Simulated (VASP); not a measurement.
# A VASP study of EuCd2Sb2 (r2SCAN + rVV10 + U): structure first, properties next, part 10 of 12

Aim: relax EuCd2Sb2 with r2SCAN + rVV10 + U, compute its properties on that cell and hold them against experiment. The start is a computed cell from the Materials Project.

VASP 6.6.1, plane waves and PAW; the level of theory is named at each step.

Still holding for the runs below: The cell holds one magnetic atom, so no antiferromagnetic order fits into it. Experiment finds antiferromagnetic order in this phase (below 7.4 K, arxiv:1806.00559), so this ferromagnetic run describes another state. The gap is under twice the smearing width, so the edge states are partly filled and the run can't tell a small gap from a semimetal.

So far, gap on the k-mesh (eV): step 2 (full relaxation (r2SCAN + rVV10 + U)) 0.202; step 3 (single point with fields (r2SCAN + rVV10 + U)) 0.202; step 5 (total and projected DOS (r2SCAN + rVV10 + U)) 0.202; step 7 (volume scan with r2SCAN + rVV10 + U) 0.253; step 8 (volume scan with r2SCAN + rVV10 + U (run 2)) 0.256.

### Step 10. Volume scan with r2SCAN + rVV10 + U (run 4)

Level of this step: r2SCAN with rVV10, DFT+U (Eu f 6 eV), spin-polarised from a ferromagnetic start; plane waves and PAW (Eu, Cd, Sb) (VASP).

INCAR

```
SYSTEM = EuCd2Sb2
PREC = Accurate
ENCUT = 450
EDIFF = 1E-06
NELM = 150
ISMEAR = 1
SIGMA = 0.2
LREAL = .FALSE.
ALGO = Normal
METAGGA = R2SCAN
LUSE_VDW = .TRUE.
IVDW_NL = 2
BPARAM = 11.95
CPARAM = 0.0093
LASPH = .TRUE.
NBANDS = 34
ISPIN = 2
MAGMOM = 6.668 -0.009 -0.009 -0.026 -0.026
LDAU = .TRUE.
LDAUTYPE = 2
LDAUL = 3 -1 -1
LDAUU = 6 0 0
LDAUJ = 0 0 0
LDAUPRINT = 1
LMAXMIX = 6
AMIX = 0.2
BMIX = 1E-04
AMIX_MAG = 0.8
BMIX_MAG = 1E-04
LORBIT = 11
LWAVE = .FALSE.
LCHARG = .FALSE.
KPAR = 4
ISIF = 2
```

POSCAR

```
EuCd2Sb2
1.0
    4.7192147267      0.0000000000      0.0000000000
   -2.3596073633      4.0869598392      0.0000000000
    0.0000000000      0.0000000000      7.7228826257
Eu Cd Sb
1 2 2
Direct
    0.0000000000      0.0000000000      0.0000000000
    0.6666666700      0.3333333300      0.3670511780
    0.3333333300      0.6666666700      0.6329488220
    0.6666666700      0.3333333300      0.7531574758
    0.3333333300      0.6666666700      0.2468425242
```

KPOINTS

```
Automatic mesh
0
Gamma
6 6 3
0 0 0
```

The projector-augmented-wave data sets are Eu, Cd and Sb (PBE family, release 64).

Command:

```console
> mpirun -np 4 vasp_std
```

The log of the run:

```text
[... set-up lines as in an earlier step ...]
 entering main loop
       N       E                     dE             d eps       ncg     rms          rms(c)
Total rVV10 correction in eV:      1.6062076    65.9557333
Total rVV10 correction in eV:      1.6062076    65.9557333
Total rVV10 correction in eV:      1.6062076    65.9557333
Total rVV10 correction in eV:      1.6062076    65.9557333
DAV:   1     0.258816520746E+03    0.25882E+03   -0.19603E+04  3254   0.413E+03
DAV:   2    -0.824783010402E+02   -0.34129E+03   -0.30965E+03  3406   0.506E+02
DAV:   3    -0.132915474784E+03   -0.50437E+02   -0.49513E+02  3396   0.173E+02
DAV:   4    -0.137909610298E+03   -0.49941E+01   -0.49584E+01  4276   0.409E+01
DAV:   5    -0.138367689749E+03   -0.45808E+00   -0.45656E+00  4382   0.125E+01    0.756E+01
Total rVV10 correction in eV:      1.6069983    65.9557328
Total rVV10 correction in eV:      1.6069983    65.9557328
Total rVV10 correction in eV:      1.6069983    65.9557328
Total rVV10 correction in eV:      1.6069983    65.9557328
[...]
Total rVV10 correction in eV:      1.6439535    65.9557328
DAV:  16    -0.132194866375E+03    0.15435E-05   -0.95229E-05  3712   0.773E-02    0.246E-01
Total rVV10 correction in eV:      1.6440197    65.9557328
Total rVV10 correction in eV:      1.6440197    65.9557328
Total rVV10 correction in eV:      1.6440197    65.9557328
Total rVV10 correction in eV:      1.6440197    65.9557328
DAV:  17    -0.132194864662E+03    0.17129E-05   -0.19095E-05  3592   0.651E-02    0.712E-02
Total rVV10 correction in eV:      1.6440430    65.9557328
Total rVV10 correction in eV:      1.6440430    65.9557328
Total rVV10 correction in eV:      1.6440430    65.9557328
Total rVV10 correction in eV:      1.6440430    65.9557328
DAV:  18    -0.132194864410E+03    0.25159E-06   -0.45135E-06  3232   0.234E-02
Total rVV10 correction in eV:      1.6440498    65.9557328
Total rVV10 correction in eV:      1.6440498    65.9557328
Total rVV10 correction in eV:      1.6440498    65.9557328
Total rVV10 correction in eV:      1.6440498    65.9557328
Total rVV10 correction in eV:      1.6440574    65.9557328
Total rVV10 correction in eV:      1.6440574    65.9557328
Total rVV10 correction in eV:      1.6440574    65.9557328
Total rVV10 correction in eV:      1.6440574    65.9557328
   1 F= -.13219486E+03 E0= -.13219501E+03  d E =0.425363E-03  mag=     6.9968
```

Wall time 2.9 min (4 MPI ranks of Intel Xeon 6975P-C (Granite Rapids), shared host); peak memory 2.7 GiB; 11 min of CPU time.

From OUTCAR (step 10):

```text
  Total       -0.0419451     -0.0419451     -0.0242267     -0.0000000      0.0000000     -0.0000000
  in kB       -0.4511723     -0.4511723     -0.2605890     -0.0000000      0.0000000     -0.0000000
  external PRESSURE =      -0.3876446 kB  Pullay stress =       0.0000000 kB

 POSITION                                       TOTAL-FORCE (eV/Angst)
 -----------------------------------------------------------------------------------
      0.00000      0.00000      0.00000         0.000000      0.000000      0.000000
      2.35961      1.36232      2.83469        -0.000000      0.000000      0.004078
     -0.00000      2.72464      4.88819         0.000000      0.000000     -0.004078
      2.35961      1.36232      5.81655         0.000000     -0.000000      0.006012
     -0.00000      2.72464      1.90634        -0.000000      0.000000     -0.006012
 -----------------------------------------------------------------------------------
    total drift:                                0.000000      0.000000      0.000000

  FREE ENERGIE OF THE ION-ELECTRON SYSTEM (eV)
  ---------------------------------------------------
  free  energy   TOTEN  =      -132.1948644102 eV

  energy  without entropy=     -132.1952897731  energy(sigma->0) =     -132.19500620

[... 3 parts as in an earlier step ...]

[... 1 further part left out ...]
[key lines of the parts left out:]
E-fermi :   4.1002
```

The pressure falls from 0.99 to -0.04 GPa.

The run ends at a pressure of -0.04 GPa, with forces up to 0.0060 eV/Å.

### Step 11. Volume scan with r2SCAN + rVV10 + U (run 5)

INCAR is that of step 10.

POSCAR: that of step 10 with these lines changed.

```diff
@@ -2,5 +2,5 @@
 1.0
-    4.7192147267      0.0000000000      0.0000000000
-   -2.3596073633      4.0869598392      0.0000000000
-    0.0000000000      0.0000000000      7.7228826257
+    4.7504687152      0.0000000000      0.0000000000
+   -2.3752343575      4.1140265872      0.0000000000
+    0.0000000000      0.0000000000      7.7740290343
 Eu Cd Sb
```

KPOINTS is that of step 10.

Command:

```console
> mpirun -np 4 vasp_std
```

The log of the run:

```text
[... set-up lines as in an earlier step ...]
 entering main loop
       N       E                     dE             d eps       ncg     rms          rms(c)
Total rVV10 correction in eV:      1.6200694    65.9557333
Total rVV10 correction in eV:      1.6200694    65.9557333
Total rVV10 correction in eV:      1.6200694    65.9557333
Total rVV10 correction in eV:      1.6200694    65.9557333
DAV:   1     0.262729651104E+03    0.26273E+03   -0.19641E+04  3242   0.408E+03
DAV:   2    -0.806513736162E+02   -0.34338E+03   -0.30827E+03  3320   0.507E+02
DAV:   3    -0.132982394755E+03   -0.52331E+02   -0.51307E+02  3400   0.181E+02
DAV:   4    -0.137862198916E+03   -0.48798E+01   -0.48411E+01  4274   0.439E+01
DAV:   5    -0.138325491806E+03   -0.46329E+00   -0.46175E+00  4440   0.123E+01    0.765E+01
Total rVV10 correction in eV:      1.6210474    65.9557340
Total rVV10 correction in eV:      1.6210474    65.9557340
Total rVV10 correction in eV:      1.6210474    65.9557340
Total rVV10 correction in eV:      1.6210474    65.9557340
[...]
Total rVV10 correction in eV:      1.6581392    65.9557341
DAV:  16    -0.132188862799E+03    0.50626E-07   -0.72914E-05  3768   0.471E-02    0.219E-01
Total rVV10 correction in eV:      1.6581272    65.9557341
Total rVV10 correction in eV:      1.6581272    65.9557341
Total rVV10 correction in eV:      1.6581272    65.9557341
Total rVV10 correction in eV:      1.6581272    65.9557341
DAV:  17    -0.132188863938E+03   -0.11397E-05   -0.89546E-06  3344   0.372E-02    0.935E-02
Total rVV10 correction in eV:      1.6581680    65.9557341
Total rVV10 correction in eV:      1.6581680    65.9557341
Total rVV10 correction in eV:      1.6581680    65.9557341
Total rVV10 correction in eV:      1.6581680    65.9557341
DAV:  18    -0.132188863039E+03    0.89952E-06   -0.44844E-06  2936   0.176E-02
Total rVV10 correction in eV:      1.6581620    65.9557341
Total rVV10 correction in eV:      1.6581620    65.9557341
Total rVV10 correction in eV:      1.6581620    65.9557341
Total rVV10 correction in eV:      1.6581620    65.9557341
Total rVV10 correction in eV:      1.6581764    65.9557341
Total rVV10 correction in eV:      1.6581764    65.9557341
Total rVV10 correction in eV:      1.6581764    65.9557341
Total rVV10 correction in eV:      1.6581764    65.9557341
   1 F= -.13218886E+03 E0= -.13218892E+03  d E =0.170669E-03  mag=     6.9958
```

It took 2.9 min on 4 MPI ranks; peak memory 2.7 GiB.

OUTCAR, selected parts (step 11):

```text
  Total       -0.9356446     -0.9356446     -0.8604755     -0.0000000      0.0000000      0.0000000
  in kB       -9.8666963     -9.8666963     -9.0740128     -0.0000000      0.0000000      0.0000000
  external PRESSURE =      -9.6024685 kB  Pullay stress =       0.0000000 kB

 POSITION                                       TOTAL-FORCE (eV/Angst)
 -----------------------------------------------------------------------------------
      0.00000      0.00000      0.00000        -0.000000      0.000000      0.000000
      2.37523      1.37134      2.85347        -0.000000      0.000000      0.005714
     -0.00000      2.74268      4.92056         0.000000     -0.000000     -0.005714
      2.37523      1.37134      5.85507        -0.000000     -0.000000     -0.054389
     -0.00000      2.74268      1.91896        -0.000000      0.000000      0.054389
 -----------------------------------------------------------------------------------
    total drift:                                0.000000      0.000000      0.000000

  FREE ENERGIE OF THE ION-ELECTRON SYSTEM (eV)
  ---------------------------------------------------
  free  energy   TOTEN  =      -132.1888630387 eV

  energy  without entropy=     -132.1890337072  energy(sigma->0) =     -132.18891993

 magnetization (x)
# of ion       s       p       d       f       tot
--------------------------------------------------
    1       -0.025  -0.196   0.047   6.842   6.669
    2       -0.003  -0.005  -0.001   0.000  -0.009
    3       -0.003  -0.005  -0.001   0.000  -0.009
    4       -0.005  -0.021   0.001   0.000  -0.026
    5       -0.005  -0.021   0.001   0.000  -0.026
--------------------------------------------------
tot         -0.042  -0.248   0.047   6.842   6.600

[... 1 part as in an earlier step ...]

[... 2 further parts left out ...]
[key lines of the parts left out:]
E-fermi :   3.8982
```

The pressure falls from -0.04 to -0.96 GPa.

The run ends at a pressure of -0.96 GPa, with forces up to 0.054 eV/Å.

### Step 12. Volume scan with r2SCAN + rVV10 + U (run 6)

INCAR is that of step 11.

POSCAR: that of step 11 with these lines changed.

```diff
@@ -2,5 +2,5 @@
 1.0
-    4.7504687152      0.0000000000      0.0000000000
-   -2.3752343575      4.1140265872      0.0000000000
-    0.0000000000      0.0000000000      7.7740290343
+    4.7813167790      0.0000000000      0.0000000000
+   -2.3906583895      4.1407417941      0.0000000000
+    0.0000000000      0.0000000000      7.8245111568
 Eu Cd Sb
```

KPOINTS is that of step 11.

Command:

```console
> mpirun -np 4 vasp_std
```

The log of the run:

```text
[... set-up lines as in an earlier step ...]
 entering main loop
       N       E                     dE             d eps       ncg     rms          rms(c)
Total rVV10 correction in eV:      1.6336135    65.9557333
Total rVV10 correction in eV:      1.6336135    65.9557333
Total rVV10 correction in eV:      1.6336135    65.9557333
Total rVV10 correction in eV:      1.6336135    65.9557333
DAV:   1     0.248500226780E+03    0.24850E+03   -0.19495E+04  3258   0.407E+03
DAV:   2    -0.847469358073E+02   -0.33325E+03   -0.30117E+03  3334   0.503E+02
DAV:   3    -0.133487122380E+03   -0.48740E+02   -0.47751E+02  3466   0.168E+02
DAV:   4    -0.137849667356E+03   -0.43625E+01   -0.43225E+01  4324   0.427E+01
DAV:   5    -0.138260422730E+03   -0.41076E+00   -0.40931E+00  4392   0.113E+01    0.744E+01
Total rVV10 correction in eV:      1.6348143    65.9557347
Total rVV10 correction in eV:      1.6348143    65.9557347
Total rVV10 correction in eV:      1.6348143    65.9557347
Total rVV10 correction in eV:      1.6348143    65.9557347
[...]
Total rVV10 correction in eV:      1.6718364    65.9557349
DAV:  16    -0.132166132728E+03    0.18458E-05   -0.77778E-05  3560   0.532E-02    0.207E-01
Total rVV10 correction in eV:      1.6718548    65.9557349
Total rVV10 correction in eV:      1.6718548    65.9557349
Total rVV10 correction in eV:      1.6718548    65.9557349
Total rVV10 correction in eV:      1.6718548    65.9557349
DAV:  17    -0.132166133054E+03   -0.32579E-06   -0.10630E-05  3536   0.436E-02    0.716E-02
Total rVV10 correction in eV:      1.6718810    65.9557349
Total rVV10 correction in eV:      1.6718810    65.9557349
Total rVV10 correction in eV:      1.6718810    65.9557349
Total rVV10 correction in eV:      1.6718810    65.9557349
DAV:  18    -0.132166132304E+03    0.74987E-06   -0.28314E-06  2512   0.136E-02
Total rVV10 correction in eV:      1.6718890    65.9557349
Total rVV10 correction in eV:      1.6718890    65.9557349
Total rVV10 correction in eV:      1.6718890    65.9557349
Total rVV10 correction in eV:      1.6718890    65.9557349
Total rVV10 correction in eV:      1.6718959    65.9557349
Total rVV10 correction in eV:      1.6718959    65.9557349
Total rVV10 correction in eV:      1.6718959    65.9557349
Total rVV10 correction in eV:      1.6718959    65.9557349
   1 F= -.13216613E+03 E0= -.13216610E+03  d E =-.102247E-03  mag=     6.9949
```

Wall time 2.9 min (4 MPI ranks); peak memory 2.6 GiB.

OUTCAR, selected parts (step 12):

```text
  Total       -1.7755055     -1.7755055     -1.6468108     -0.0000000     -0.0000000      0.0000000
  in kB      -18.3632570    -18.3632570    -17.0322260     -0.0000000     -0.0000000      0.0000000
  external PRESSURE =     -17.9195800 kB  Pullay stress =       0.0000000 kB

 POSITION                                       TOTAL-FORCE (eV/Angst)
 -----------------------------------------------------------------------------------
      0.00000      0.00000      0.00000         0.000000      0.000000      0.000000
      2.39066      1.38025      2.87200        -0.000000      0.000000      0.007387
     -0.00000      2.76049      4.95252         0.000000     -0.000000     -0.007387
      2.39066      1.38025      5.89309         0.000000     -0.000000     -0.108768
     -0.00000      2.76049      1.93142        -0.000000      0.000000      0.108768
 -----------------------------------------------------------------------------------
    total drift:                                0.000000      0.000000      0.000000

  FREE ENERGIE OF THE ION-ELECTRON SYSTEM (eV)
  ---------------------------------------------------
  free  energy   TOTEN  =      -132.1661323037 eV

  energy  without entropy=     -132.1660300569  energy(sigma->0) =     -132.16609822

 magnetization (x)
# of ion       s       p       d       f       tot
--------------------------------------------------
    1       -0.025  -0.196   0.046   6.844   6.669
    2       -0.003  -0.005  -0.001   0.000  -0.009
    3       -0.003  -0.005  -0.001   0.000  -0.009
    4       -0.005  -0.021   0.001   0.000  -0.026
    5       -0.005  -0.021   0.001   0.000  -0.026
--------------------------------------------------
tot         -0.041  -0.248   0.046   6.844   6.601

[... 1 part as in an earlier step ...]

[... 2 further parts left out ...]
[key lines of the parts left out:]
E-fermi :   3.7047
```

The pressure falls from -0.96 to -1.79 GPa.

The run ends at a pressure of -1.79 GPa, with forces up to 0.11 eV/Å.

### Step 13. Volume scan with r2SCAN + rVV10 + U (run 7)

A prediction first. A parabola through the 6 pressures of evenly scaled cells so far, P = -0.04 -49.0 t +113 t² GPa with t = ln(V/V₁) and V₁ the volume at scale 1, gives -2.51 GPa at t = +0.0583.

INCAR is that of step 12.

POSCAR: that of step 12 with these lines changed.

```diff
@@ -2,5 +2,5 @@
 1.0
-    4.7813167790      0.0000000000      0.0000000000
-   -2.3906583895      4.1407417941      0.0000000000
-    0.0000000000      0.0000000000      7.8245111568
+    4.8117718471      0.0000000000      0.0000000000
+   -2.4058859235      4.1671166568      0.0000000000
+    0.0000000000      0.0000000000      7.8743501512
 Eu Cd Sb
```

KPOINTS is that of step 12.

Command:

```console
> mpirun -np 4 vasp_std
```

The log of the run:

```text
[... set-up lines as in an earlier step ...]
 entering main loop
       N       E                     dE             d eps       ncg     rms          rms(c)
Total rVV10 correction in eV:      1.6468526    65.9557333
Total rVV10 correction in eV:      1.6468526    65.9557333
Total rVV10 correction in eV:      1.6468526    65.9557333
Total rVV10 correction in eV:      1.6468526    65.9557333
DAV:   1     0.255364663275E+03    0.25536E+03   -0.19632E+04  3232   0.408E+03
DAV:   2    -0.826627948568E+02   -0.33803E+03   -0.30602E+03  3352   0.509E+02
DAV:   3    -0.133042676339E+03   -0.50380E+02   -0.49242E+02  3454   0.172E+02
DAV:   4    -0.137756797074E+03   -0.47141E+01   -0.46761E+01  4332   0.432E+01
DAV:   5    -0.138185696374E+03   -0.42890E+00   -0.42740E+00  4380   0.118E+01    0.726E+01
Total rVV10 correction in eV:      1.6482111    65.9557346
Total rVV10 correction in eV:      1.6482111    65.9557346
Total rVV10 correction in eV:      1.6482111    65.9557346
Total rVV10 correction in eV:      1.6482111    65.9557346
[...]
Total rVV10 correction in eV:      1.6851782    65.9557347
DAV:  16    -0.132128887701E+03    0.67679E-05   -0.98680E-05  3728   0.110E-01    0.268E-01
Total rVV10 correction in eV:      1.6851853    65.9557347
Total rVV10 correction in eV:      1.6851853    65.9557347
Total rVV10 correction in eV:      1.6851853    65.9557347
Total rVV10 correction in eV:      1.6851853    65.9557347
DAV:  17    -0.132128888782E+03   -0.10805E-05   -0.14345E-05  3640   0.513E-02    0.102E-01
Total rVV10 correction in eV:      1.6852306    65.9557347
Total rVV10 correction in eV:      1.6852306    65.9557347
Total rVV10 correction in eV:      1.6852306    65.9557347
Total rVV10 correction in eV:      1.6852306    65.9557347
DAV:  18    -0.132128887921E+03    0.86061E-06   -0.46101E-06  2912   0.206E-02
Total rVV10 correction in eV:      1.6852281    65.9557347
Total rVV10 correction in eV:      1.6852281    65.9557347
Total rVV10 correction in eV:      1.6852281    65.9557347
Total rVV10 correction in eV:      1.6852281    65.9557347
Total rVV10 correction in eV:      1.6852386    65.9557347
Total rVV10 correction in eV:      1.6852386    65.9557347
Total rVV10 correction in eV:      1.6852386    65.9557347
Total rVV10 correction in eV:      1.6852386    65.9557347
   1 F= -.13212889E+03 E0= -.13212877E+03  d E =-.346439E-03  mag=     6.9941
```

Run time: 2.9 min. Hardware: 4 MPI ranks; peak memory 2.7 GiB; 11 min of CPU time.

Parts of OUTCAR (step 13):

```text
  Total       -2.5417618     -2.5417618     -2.3677312     -0.0000000      0.0000000      0.0000000
  in kB      -25.7922969    -25.7922969    -24.0263375     -0.0000000      0.0000000      0.0000000
  external PRESSURE =     -25.2036437 kB  Pullay stress =       0.0000000 kB

 POSITION                                       TOTAL-FORCE (eV/Angst)
 -----------------------------------------------------------------------------------
      0.00000      0.00000      0.00000         0.000000      0.000000      0.000000
      2.40589      1.38904      2.89029        -0.000000      0.000000      0.009977
     -0.00000      2.77808      4.98406         0.000000     -0.000000     -0.009977
      2.40589      1.38904      5.93063        -0.000000     -0.000000     -0.158282
     -0.00000      2.77808      1.94372         0.000000      0.000000      0.158282
 -----------------------------------------------------------------------------------
    total drift:                                0.000000      0.000000      0.000000

  FREE ENERGIE OF THE ION-ELECTRON SYSTEM (eV)
  ---------------------------------------------------
  free  energy   TOTEN  =      -132.1288879212 eV

  energy  without entropy=     -132.1285414825  energy(sigma->0) =     -132.12877244

 magnetization (x)
# of ion       s       p       d       f       tot
--------------------------------------------------
    1       -0.025  -0.196   0.045   6.846   6.670
    2       -0.003  -0.005  -0.001   0.000  -0.008
    3       -0.003  -0.005  -0.001   0.000  -0.008
    4       -0.005  -0.021   0.001   0.000  -0.026
    5       -0.005  -0.021   0.001   0.000  -0.026
--------------------------------------------------
tot         -0.040  -0.249   0.045   6.846   6.602

[... 1 part as in an earlier step ...]

[... 2 further parts left out ...]
[key lines of the parts left out:]
E-fermi :   3.5198
```

The pressure falls from -1.79 to -2.52 GPa. The parabola predicted -2.51 GPa, +0.01 GPa off.

### Step 14. The series together

Times are for 4 MPI ranks of Intel Xeon 6975P-C (Granite Rapids), shared host. The series side by side:

```tsv
no.	volume scale	energy above the lowest point (meV/atom)	pressure (GPa)	time	memory (GiB)
1	0.94	19.87	3.424	2.3 min	2.2
2	0.96	8.81	2.142	2.3 min	2.3
3	0.98	2.37	0.9925	2.3 min	2.3
4	1	0	-0.03876	2.9 min	2.7
5	1.02	1.22	-0.9602	2.9 min	2.7
6	1.04	5.78	-1.792	2.9 min	2.6
7	1.06	13.25	-2.520	2.9 min	2.7
```

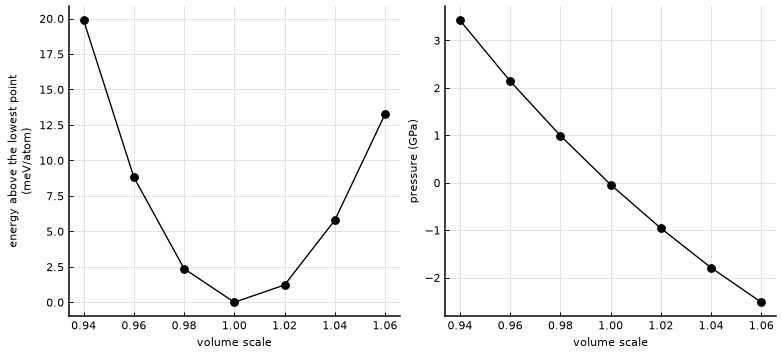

The series as plots.

(Part 10 of 12 ends here.)

[Lines on the potential files, build, host, timing and source positions are cut from VASP's logs without a mark.]

[Logs are printed without paths, hosts, clocks, repeated set-up lines and the standing remarks that a program may print on its own settings, such as how far it seeks lower states.]

[Hosts, paths, dates, database ids (printed as entryN), source tags and the programs' standing remarks are cut or masked in the printed files.]

[A measured line is paired with the nearest computed mode of its activity, which favours agreement.]

[In band tables of VASP the shares of atoms and orbitals are scaled to a sum of 1 inside the atoms' spheres.]
